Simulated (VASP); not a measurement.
# SrHfO3: Raman and infrared lines, part 3 of 5

What would a Raman spectrum of SrHfO3 look like? The cell has space group Pm-3m. The start is a cell from a database of measured crystal structures.

VASP 6.6.1, plane waves and PAW; the level of theory is named at each step.

So far. Step 3 (Relaxation): The forces stay under 1e-4 eV/Å, and the volume now lies -2.7 % from that of the session's start. The relaxed cell has a = 4.077 Å (conventional setting).

## (4) Modes at the zone centre (continued)

Level of this step: LDA; plane waves and PAW (Hf_sv_GW, Sr_sv, O) (VASP).

From OUTCAR (step 4):

```text
  LATTYP: Found a simple cubic cell.
 ALAT       =     4.0770634750

The static configuration has the point symmetry O_h .

 Found     20 irreducible k-points:

   dimension x,y,z NGX =    30 NGY =   30 NGZ =   30
   dimension x,y,z NGXF=    60 NGYF=   60 NGZF=   60

   ENCUT  =  520.0 eV  38.22 Ry    6.18 a.u.   7.58  7.58  7.58*2*pi/ulx,y,z

   NELECT =      40.0000    total number of electrons

  Total       -0.0019495     -0.0019495     -0.0019495     -0.0000000     -0.0000000      0.0000000
  in kB       -0.0460873     -0.0460873     -0.0460873     -0.0000000     -0.0000000      0.0000000
  external PRESSURE =      -0.0460873 kB  Pullay stress =       0.0000000 kB

  energy-cutoff  :      520.00
  volume of cell :       67.77
      direct lattice vectors                 reciprocal lattice vectors
     4.077063475  0.000000000  0.000000000     0.245274572  0.000000000  0.000000000
     0.000000000  4.077063475  0.000000000     0.000000000  0.245274572  0.000000000
     0.000000000  0.000000000  4.077063475     0.000000000  0.000000000  0.245274572

 POSITION                                       TOTAL-FORCE (eV/Angst)
 -----------------------------------------------------------------------------------
      0.00000      0.00000      0.00000         0.000000      0.000000      0.000000
      2.03853      2.03853      2.03853         0.000000      0.000000      0.000000
      2.03853      0.00000      0.00000         0.000000      0.000000      0.000000
      0.00000      2.03853      0.00000         0.000000      0.000000      0.000000
      0.00000      0.00000      2.03853         0.000000      0.000000      0.000000
 -----------------------------------------------------------------------------------
    total drift:                                0.000000     -0.000000      0.000000

 MACROSCOPIC STATIC DIELECTRIC TENSOR (including local field effects in DFT)
 ------------------------------------------------------
           4.459132     0.000000     0.000000
           0.000000     4.459132    -0.000000
          -0.000000    -0.000000     4.459132
 ------------------------------------------------------

 PIEZOELECTRIC TENSOR (including local field effects)  for field in x, y, z        (C/m^2)
          XX          YY          ZZ          XY          YZ          ZX
  --------------------------------------------------------------------------------
  x     0.00000     0.00000     0.00000     0.00000     0.00000     0.00000
  y     0.00000     0.00000     0.00000     0.00000     0.00000     0.00000
  z     0.00000     0.00000     0.00000     0.00000     0.00000     0.00000

 BORN EFFECTIVE CHARGES (including local field effects) (in |e|, cummulative output)
 ---------------------------------------------------------------------------------
 ion    1
    1     5.81887     0.00000    -0.00000
    2     0.00000     5.81887     0.00000
    3     0.00000     0.00000     5.81887
 ion    2
    1     2.57897    -0.00000     0.00000
    2     0.00000     2.57897     0.00000
    3     0.00000     0.00000     2.57897
 ion    3
    1    -4.64022    -0.00000    -0.00000
    2     0.00000    -1.87881    -0.00000
    3    -0.00000     0.00000    -1.87881
 ion    4
    1    -1.87881    -0.00000    -0.00000
    2    -0.00000    -4.64022    -0.00000
    3    -0.00000    -0.00000    -1.87881
 ion    5
    1    -1.87881    -0.00000     0.00000
    2     0.00000    -1.87881     0.00000
    3    -0.00000    -0.00000    -4.64022

 Eigenvectors and eigenvalues of the dynamical matrix
 ----------------------------------------------------

   1 f  =   18.720308 THz   117.623167 2PiTHz  624.442276 cm-1    77.420940 meV
             X         Y         Z           dx          dy          dz
      0.000000  0.000000  0.000000    -0.156127   -0.003551   -0.000000
      2.038532  2.038532  2.038532    -0.026325   -0.000599    0.000000
      2.038532  0.000000  0.000000     0.951984   -0.004198   -0.000000
      0.000000  2.038532  0.000000    -0.184581    0.021650    0.000000
      0.000000  0.000000  2.038532    -0.184581   -0.004198   -0.000000

   2 f  =   18.720308 THz   117.623167 2PiTHz  624.442276 cm-1    77.420940 meV
             X         Y         Z           dx          dy          dz
      0.000000  0.000000  0.000000    -0.003551    0.156127   -0.000000
      2.038532  2.038532  2.038532    -0.000599    0.026325    0.000000
      2.038532  0.000000  0.000000     0.021650    0.184581    0.000000
      0.000000  2.038532  0.000000    -0.004198   -0.951984   -0.000000
      0.000000  0.000000  2.038532    -0.004198    0.184581    0.000000

   3 f  =   18.720308 THz   117.623167 2PiTHz  624.442276 cm-1    77.420940 meV
             X         Y         Z           dx          dy          dz
      0.000000  0.000000  0.000000     0.000000   -0.000000   -0.156167
      2.038532  2.038532  2.038532     0.000000   -0.000000   -0.026331
      2.038532  0.000000  0.000000    -0.000000   -0.000000   -0.184629
      0.000000  2.038532  0.000000     0.000000    0.000000   -0.184629
      0.000000  0.000000  2.038532     0.000000   -0.000000    0.952231

   4 f  =    5.435863 THz    34.154534 2PiTHz  181.320872 cm-1    22.480913 meV
             X         Y         Z           dx          dy          dz
      0.000000  0.000000  0.000000     0.019501    0.001287    0.612519
[...]
0.000000  0.000000  0.000000     0.125438   -0.599849   -0.002733
      2.038532  2.038532  2.038532    -0.092164    0.440733    0.002008
      2.038532  0.000000  0.000000    -0.018084    0.445275    0.002029
      0.000000  2.038532  0.000000    -0.093114    0.086480    0.002029
      0.000000  0.000000  2.038532    -0.093114    0.445275    0.000394

   7 f  =    2.987278 THz    18.769620 2PiTHz   99.644861 cm-1    12.354383 meV
             X         Y         Z           dx          dy          dz
      0.000000  0.000000  0.000000    -0.000000    0.000000    0.000000
      2.038532  2.038532  2.038532     0.000000   -0.000000    0.000000
      2.038532  0.000000  0.000000    -0.000000   -0.187960   -0.467383
      0.000000  2.038532  0.000000     0.496210    0.000000    0.467383
      0.000000  0.000000  2.038532    -0.496210    0.187960    0.000000

   8 f  =    2.987278 THz    18.769620 2PiTHz   99.644861 cm-1    12.354383 meV
             X         Y         Z           dx          dy          dz
      0.000000  0.000000  0.000000     0.000000   -0.000000   -0.000000
      2.038532  2.038532  2.038532     0.000000   -0.000000    0.000000
      2.038532  0.000000  0.000000     0.000000    0.144453   -0.530347
      0.000000  2.038532  0.000000    -0.444820   -0.000000    0.530347
      0.000000  0.000000  2.038532     0.444820   -0.144453    0.000000

   9 f  =    2.987278 THz    18.769620 2PiTHz   99.644861 cm-1    12.354383 meV
             X         Y         Z           dx          dy          dz
      0.000000  0.000000  0.000000     0.000000   -0.000000    0.000000
      2.038532  2.038532  2.038532    -0.000000    0.000000   -0.000000
      2.038532  0.000000  0.000000     0.000000   -0.666186    0.016871
      0.000000  2.038532  0.000000    -0.236455   -0.000000   -0.016871
      0.000000  0.000000  2.038532     0.236455    0.666186    0.000000

  10 f/i=    0.006219 THz     0.039074 2PiTHz    0.207440 cm-1     0.025719 meV
             X         Y         Z           dx          dy          dz
      0.000000  0.000000  0.000000    -0.003083   -0.008513    0.754495
      2.038532  2.038532  2.038532    -0.002155   -0.005951    0.527415
      2.038532  0.000000  0.000000    -0.000922   -0.002542    0.225273
      0.000000  2.038532  0.000000    -0.000920   -0.002546    0.225273
      0.000000  0.000000  2.038532    -0.000920   -0.002542    0.225679

  11 f/i=    0.006219 THz     0.039074 2PiTHz    0.207440 cm-1     0.025719 meV
             X         Y         Z           dx          dy          dz
      0.000000  0.000000  0.000000     0.358397    0.663940    0.008955
      2.038532  2.038532  2.038532     0.250530    0.464114    0.006260
      2.038532  0.000000  0.000000     0.107201    0.198236    0.002674
      0.000000  2.038532  0.000000     0.107008    0.198593    0.002674
      0.000000  0.000000  2.038532     0.107008    0.198236    0.002679

  12 f/i=    0.006219 THz     0.039074 2PiTHz    0.207440 cm-1     0.025719 meV
             X         Y         Z           dx          dy          dz
      0.000000  0.000000  0.000000     0.663993   -0.358408   -0.001331
      2.038532  2.038532  2.038532     0.464151   -0.250538   -0.000930
      2.038532  0.000000  0.000000     0.198609   -0.107012   -0.000397
      0.000000  2.038532  0.000000     0.198252   -0.107204   -0.000397
      0.000000  0.000000  2.038532     0.198252   -0.107012   -0.000398

  13 f/i=    1.888645 THz    11.866709 2PiTHz   62.998431 cm-1     7.810806 meV
             X         Y         Z           dx          dy          dz
      0.000000  0.000000  0.000000    -0.155800    0.080203   -0.000046
      2.038532  2.038532  2.038532     0.640131   -0.329527    0.000190
      2.038532  0.000000  0.000000    -0.165174    0.208848   -0.000120
      0.000000  2.038532  0.000000    -0.405703    0.085029   -0.000120
      0.000000  0.000000  2.038532    -0.405703    0.208848   -0.000049

  14 f/i=    1.888645 THz    11.866709 2PiTHz   62.998431 cm-1     7.810806 meV
             X         Y         Z           dx          dy          dz
      0.000000  0.000000  0.000000     0.077073    0.149748    0.048389
      2.038532  2.038532  2.038532    -0.316668   -0.615265   -0.198815
      2.038532  0.000000  0.000000     0.081710    0.389943    0.126005
      0.000000  2.038532  0.000000     0.200698    0.158758    0.126005
      0.000000  0.000000  2.038532     0.200698    0.389943    0.051301

  15 f/i=    1.888645 THz    11.866709 2PiTHz   62.998431 cm-1     7.810806 meV
             X         Y         Z           dx          dy          dz
      0.000000  0.000000  0.000000     0.022187    0.043003   -0.168418
      2.038532  2.038532  2.038532    -0.091159   -0.176684    0.691975
      2.038532  0.000000  0.000000     0.023522    0.111979   -0.438560
      0.000000  2.038532  0.000000     0.057775    0.045590   -0.438560
      0.000000  0.000000  2.038532     0.057775    0.111979   -0.178552

 MACROSCOPIC STATIC DIELECTRIC TENSOR IONIC CONTRIBUTION
 ------------------------------------------------------
           4.860837     0.000000     0.000000
           0.000000     4.860837    -0.000000
           0.000000     0.000000     4.860837
 ------------------------------------------------------

 ELASTIC MODULI CONTR FROM IONIC RELAXATION (kBar)
 Direction    XX          YY          ZZ          XY          YZ          ZX
 --------------------------------------------------------------------------------
 XX           0.0000      0.0000      0.0000      0.0000      0.0000      0.0000
 YY           0.0000      0.0000      0.0000      0.0000      0.0000      0.0000
 ZZ           0.0000      0.0000      0.0000      0.0000      0.0000      0.0000
 XY           0.0000      0.0000      0.0000      0.0000      0.0000      0.0000
 YZ           0.0000      0.0000      0.0000      0.0000      0.0000      0.0000
 ZX           0.0000      0.0000      0.0000      0.0000      0.0000      0.0000
 --------------------------------------------------------------------------------

 PIEZOELECTRIC TENSOR IONIC CONTR  for field in x, y, z        (C/m^2)
          XX          YY          ZZ          XY          YZ          ZX
  --------------------------------------------------------------------------------
  x     0.00000     0.00000     0.00000     0.00000     0.00000     0.00000
  y     0.00000     0.00000     0.00000     0.00000     0.00000     0.00000
  z     0.00000     0.00000     0.00000     0.00000     0.00000     0.00000

[... 3 parts as in an earlier step ...]

[... 2 further parts left out ...]
```

CONTCAR:

```
SrHfO3
   1.00000000000000
     4.0770634750000001    0.0000000000000000    0.0000000000000000
     0.0000000000000000    4.0770634750000001    0.0000000000000000
     0.0000000000000000    0.0000000000000000    4.0770634750000001
  Hf              Sr              O
     1     1     3
Direct
     0.0000000000000000    0.0000000000000000    0.0000000000000000
     0.5000000000000000    0.5000000000000000    0.5000000000000000
     0.5000000000000000    0.0000000000000000    0.0000000000000000
     0.0000000000000000    0.5000000000000000    0.0000000000000000
     0.0000000000000000    0.0000000000000000    0.5000000000000000
```

The gap is read on the k-mesh alone, so it is an upper bound where the band edges lie off the mesh. Energies printed during the response cycles are not total energies of the cell. With imaginary modes the cell is no minimum, so the ionic parts of its dielectric, piezoelectric and elastic tensors have no meaning.

Numbers from this step:

| Quantity | Value |
| --- | --- |
| pressure of the cell | -0.004609 GPa |
| largest force of the cell | 0 eV/Å |
| Fermi energy | 3.692 eV |
| gap on the k-mesh | 3.656 eV |
| least direct gap on the k-mesh | 3.847 eV |

Electronic dielectric tensor with local fields:

```
4.46 0.00 0.00
0.00 4.46 0.00
0.00 0.00 4.46
```

Ionic part of the static dielectric tensor:

```
4.86 0.00 0.00
0.00 4.86 0.00
0.00 0.00 4.86
```

Born effective charge (e), principal values of the symmetric part by kind of site:

| atom | atoms with these values | low | middle | high | mean |
| --- | --- | --- | --- | --- | --- |
| Hf1 | 1 | 5.82 | 5.82 | 5.82 | 5.82 |
| Sr2 | 1 | 2.58 | 2.58 | 2.58 | 2.58 |
| O3 | 3 | -4.64 | -1.88 | -1.88 | -2.80 |

In full for Hf1:

```
5.82 0.00 0.00
0.00 5.82 0.00
0.00 0.00 5.82
```

Infrared lines, with heights relative to the strongest:

| position (cm⁻¹) | lines merged | squared mode dipole, relative |
| --- | --- | --- |
| 100 | 3 | 0.0 |
| 181 | 3 | 45 |
| 624 | 3 | 100 |

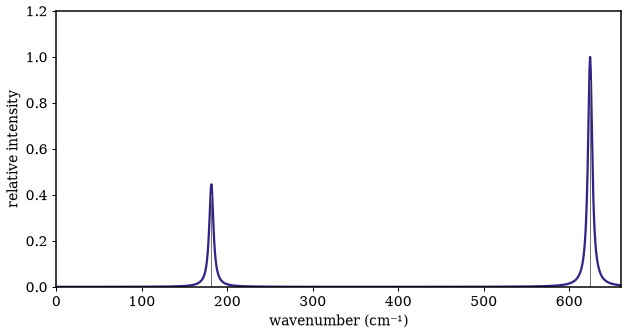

The infrared spectrum, broadened with Lorentzians of width 6 cm⁻¹; bars mark the lines.

Transverse limit, no LO-TO splitting. The modes at Γ (shares of kinetic energy by element, %) (negative means imaginary):

| mode | frequency (cm⁻¹) | symmetry | IR | Hf % | Sr % | O % |
| --- | --- | --- | --- | --- | --- | --- |
| 1 | -63.0 | T1u | 0.59 | 3 | 52 | 45 |
| 2 | -63.0 | T1u | 0.59 | 3 | 52 | 45 |
| 3 | -63.0 | T1u | 0.59 | 3 | 52 | 45 |
| 4 | -0.2 | acoustic | 2.4e-7 | 57 | 28 | 15 |
| 5 | -0.2 | acoustic | 2.4e-7 | 57 | 28 | 15 |
| 6 | -0.2 | acoustic | 2.4e-7 | 57 | 28 | 15 |
| 7 | 99.6 | T2u | 0 | 0 | 0 | 100 |
| 8 | 99.6 | T2u | 0 | 0 | 0 | 100 |
| 9 | 99.6 | T2u | 0 | 0 | 0 | 100 |
| 10 | 181.3 | T1u | 0.45 | 38 | 20 | 42 |
| 11 | 181.3 | T1u | 0.45 | 38 | 20 | 42 |
| 12 | 181.3 | T1u | 0.45 | 38 | 20 | 42 |
| 13 | 624.4 | T1u | 1.0 | 2 | 0 | 97 |
| 14 | 624.4 | T1u | 1.0 | 2 | 0 | 97 |
| 15 | 624.4 | T1u | 1.0 | 2 | 0 | 97 |

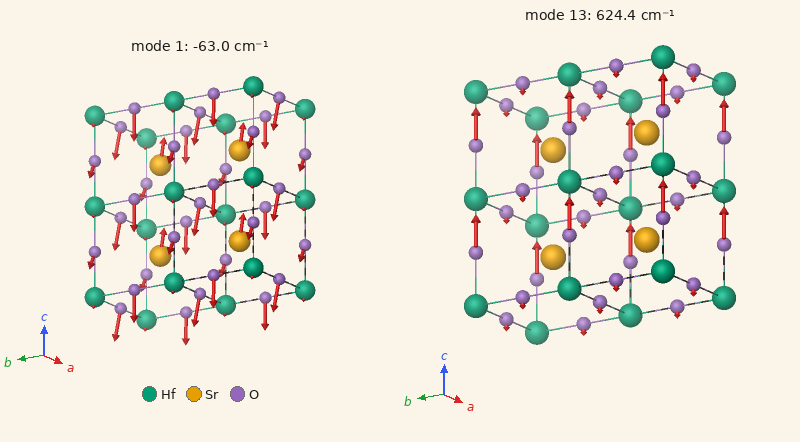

Displacement patterns of modes 1 and 13 at Γ; arrows are exaggerated. 1×2×2 cells are drawn. Some periodic images of atoms are drawn too.

The mean electronic (clamped-ion) dielectric constant is 4.46. The three acoustic modes come out within 0.21 cm⁻¹ of zero, and 3 mode(s) are imaginary, so the cell isn't a minimum.

Wall times in the study that this comes from, which may hold more runs than are used here (VASP, LDA, SrHfO3, 5 atoms, k-mesh 6×6×6, cutoff 520 eV), all on 2 MPI ranks of AMD EPYC 9R45 (Zen 5), shared host:

| run | runs | wall time |
| --- | --- | --- |
| cell relaxation | 2 | 20 to 39 s each |
| DFPT phonons and dielectric response | 1 | 4.6 min |
| dielectric response | 2 | 9.3 to 9.4 min each |

[end of part 3 of 5]

[Lines on the potential files, build, host, timing and source positions are cut from VASP's logs without a mark.]

[Logs are printed without paths, hosts, clocks, repeated set-up lines and the standing remarks that a program may print on its own settings, such as how far it seeks lower states.]

[Hosts, paths, dates, database ids (printed as entryN), source tags and the programs' standing remarks are cut or masked in the printed files.]
